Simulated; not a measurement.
**A Fermi-surface study of a TiBrO monolayer (space group of the slab cell Pmmn)**

Input

```yaml
crystal:
  lattice:
    - [3.487, 0.0, 0.0]
    - [0.0, 3.787, 0.0]
    - [0.0, 0.0, 18.595024]
  atoms:
    - { symbol: Ti, position: [0.0, 0.5, 0.55082076] }
    - { symbol: Ti, position: [0.5, 0.0, 0.44917924] }
    - { symbol: Br, position: [0.5, 0.5, 0.65044412] }
    - { symbol: Br, position: [0.0, 0.0, 0.34955588] }
    - { symbol: O, position: [0.5, 0.5, 0.47477309] }
    - { symbol: O, position: [0.0, 0.0, 0.52522691] }
basis:
  ecutwfc: 420
kpoints:
  mp_grid: { grid: [20, 18, 1] }
hamiltonian:
  xc: pbe
scf:
  occupations: { method: gaussian, width: 0.05 }
output:
  forces: true
  eigenvalues: true
  eigenstates:
    nscf_kmesh: { grid: [30, 28, 1] }
    top_band: c12
    de_dk: true
    localisation: true
checkpoint:
  write: ck
  compress: false
  write_wavefunctions: false
  write_every: 100000
magnetization:
  noncollinear: true
  spin_orbit: true
```

Launched as:

```sh
dft run input.yaml --threads 2 --pin off --max-ram 5120MiB --backend cpu --events-out ev --progress --plain --runs-dir out
```

All numbers here come from DFT PBE, spin-orbit coupling, plane waves, PAW; levels and slopes on a dense k mesh at the converged density. Non-magnetic. With an inversion centre and no moment every band is doubly degenerate; a pair is shown and named once. Mesh 30×28×1, interpolated with the band slopes. Unrelaxed database geometry (largest force 0.4 eV/Å).

Part 1: The sheets

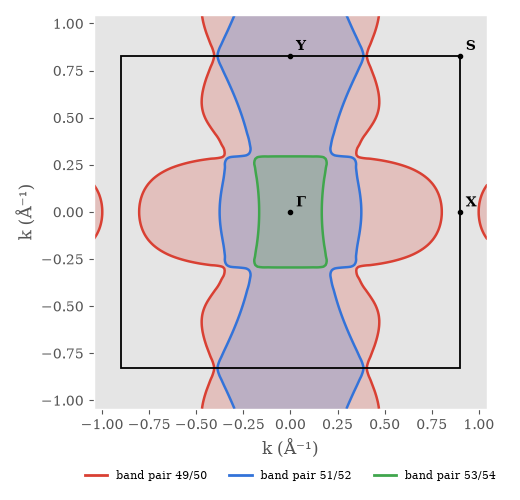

The figure shows the computed Fermi surface of this layer. Contours mark where each band crosses the level; filled states are shaded.

Describe the Fermi surface sheet by sheet.

Answer. Three doubly degenerate bands cross the Fermi level.

Band pair 49/50: open lines that run across the zone parallel to Γ–Y.
Band pair 51/52: open lines that run across the zone parallel to Γ–Y.
Band pair 53/54: one electron pocket centred at Γ (6.9 % of the zone).

How large is the density of states at the Fermi level?

Answer. The density of states at the Fermi level is 5.2 states/eV per primitive cell.

Part 2: Shifting the Fermi level

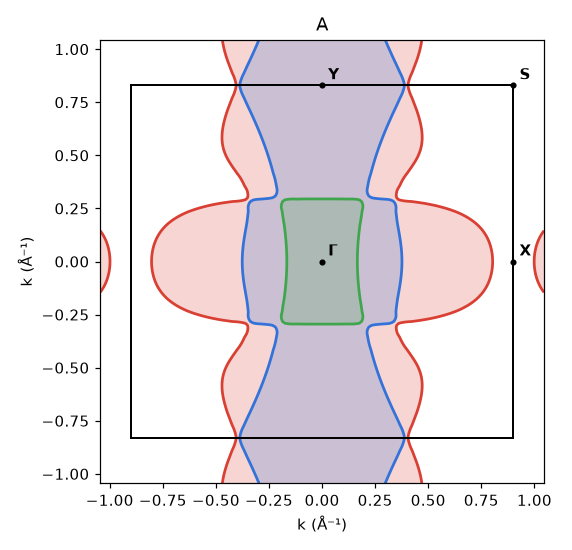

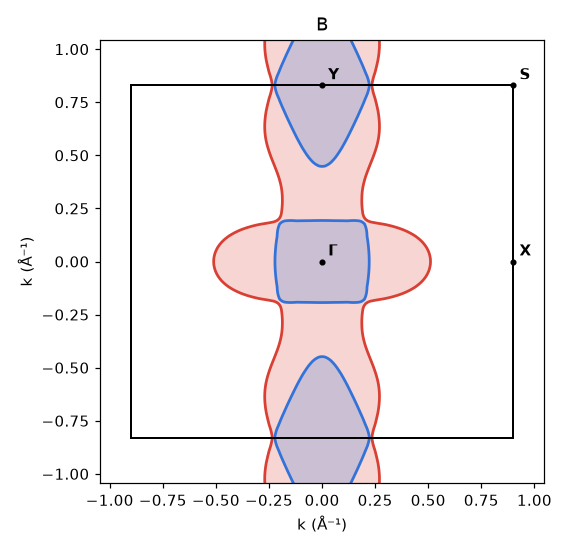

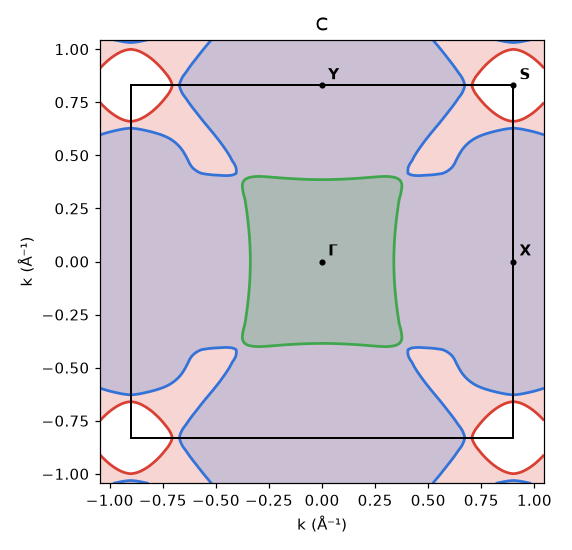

Constant-energy contours of this layer at the Fermi level, 0.25 eV below it and 0.25 eV above it, in shuffled order (rigid bands, one colour a band; states under the level are shaded).

Order the panels by energy.

Answer. B lies 0.25 eV below, A is the Fermi surface and C lies 0.25 eV above: electron regions grow and hole regions shrink with energy.

What does the calculation give for the electrons per cell that each shift takes, and for the density of states?

Answer. Lowering the level removes 1.1 electrons per primitive cell and raising it adds 2.0. The density of states goes from 3.5 through 5.2 to 7.5 states/eV.

Part 3: Cuts and bands

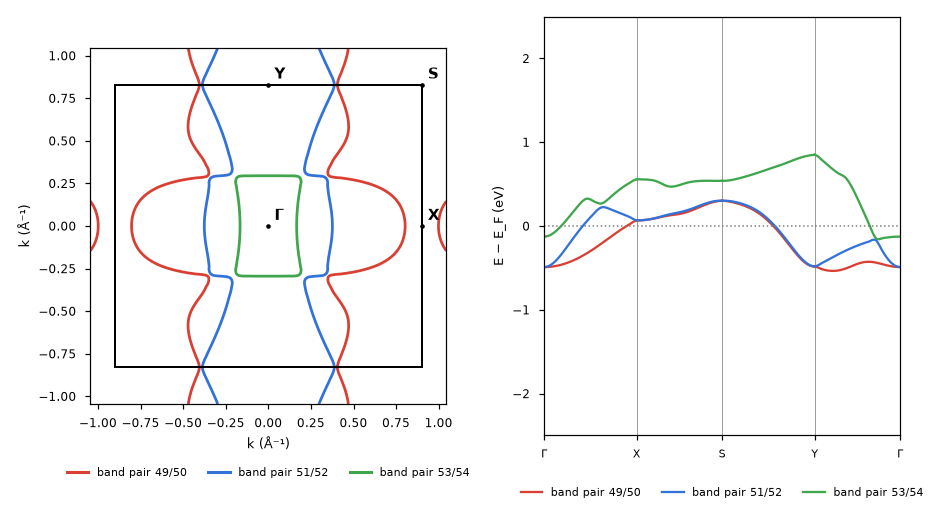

This layer: cut through the Fermi surface in the plane of the sheet, and the bands that cross the Fermi level.

Give each band's level at the labelled points, in eV from the Fermi level.

Answer.
```tsv
band	Γ	X	Y	S
band pair 49/50	−0.49	+0.07	−0.48	+0.30
band pair 51/52	−0.49	+0.07	−0.48	+0.30
band pair 53/54	−0.13	+0.56	+0.85	+0.54
```

Negative values are filled states.

No Hubbard term was used, so a compound that is really a magnetic or Mott insulator can come out metallic. Necks and pockets thinner than about two mesh steps aren't resolved, so separate pockets may in truth be joined.

The run (self-consistency and the dense mesh) took 11 min on 2 threads of Intel(R) Xeon(R) Platinum 8488C (Sapphire Rapids), with other jobs on the host, peak memory 3.2 GiB.
